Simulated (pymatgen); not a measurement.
# X-ray and neutron powder patterns of Al₂O₃

Al₂O₃, orthorhombic, space group Pbcn (No. 60); a = 7.090 Å, b = 4.847 Å and c = 4.985 Å (computed by DFT). The two patterns below are simulations from the same structure, for Cu Kα radiation (1.5418 Å) and neutrons of 2.52 Å (without magnetic scattering). The axis d doesn’t depend on the wavelength, so lines of the same planes stand at the same place.

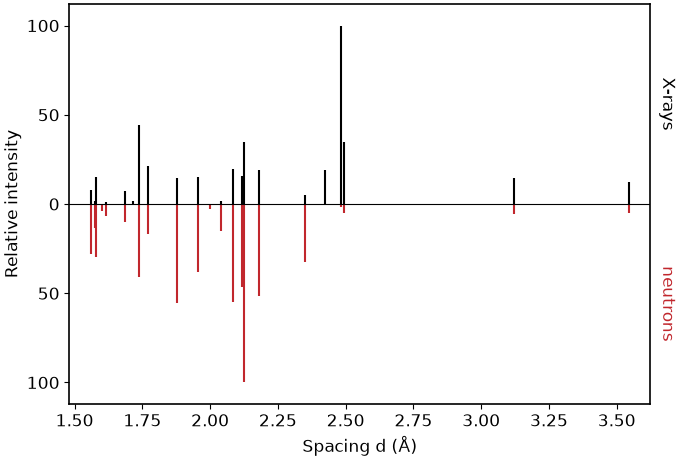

In the range that both cover, (211) (d = 2.482 Å) is the strongest line with X-rays and (310) (d = 2.124 Å) with neutrons. (310) goes from 35 % with X-rays to 100 % with neutrons. (211) goes from 100 % with X-rays to 2 % with neutrons. X-rays scatter from electrons, so Al with 13 of them outweighs O with 8, and the atoms' scattering falls off towards small d. Neutrons scatter from nuclei, without such a fall-off, and with scattering lengths that have nothing to do with the number of electrons: 3.4 fm for Al and 5.8 fm for O. Both patterns are scaled to their strongest line in the range shown; lines under about 1 % are missing. This is not the usual form of Al₂O₃, which has the space group R3̄c.

Run times and hardware (pymatgen, Al2O3), all on 1 thread of Arm Neoverse V2, shared host:

| run | wall time |
| --- | --- |
| X-ray powder pattern | 1.2 s |
| neutron powder pattern | 1.3 s |
